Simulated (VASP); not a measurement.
# InPd: electron bands

InPd in the cubic space group Pm3̄m, a = 3.272 Å. The bands below were computed with LDA and spin–orbit coupling in VASP (10 × 10 × 10 k-points). Zero is the Fermi level.

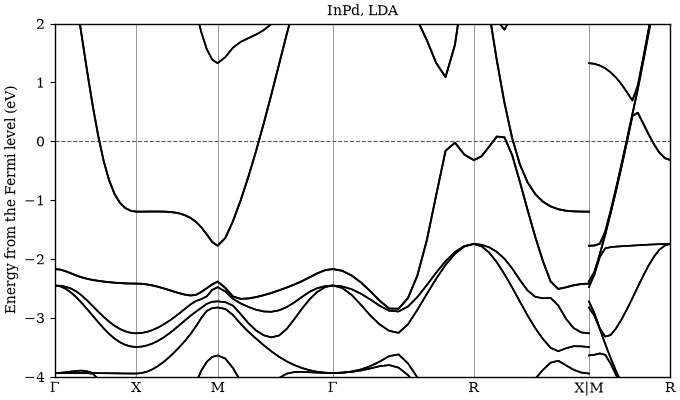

There is no gap: two bands pass through the Fermi level on the path, each holding both spins. The lowest of them runs from −2.85 eV between Γ and R (about 47 % of the way from Γ) to 0.48 eV between R and M (about 40 % of the way from R). Another, higher up, runs from −1.78 eV at M to 3.55 eV at Γ.

The run (VASP, SCF and bands, LDA, spin-orbit, InPd, 2 atoms, k-mesh 10×10×10, cutoff 400 eV) took 50 s on 2 MPI ranks of Intel Xeon 6975P-C (Granite Rapids), shared host.
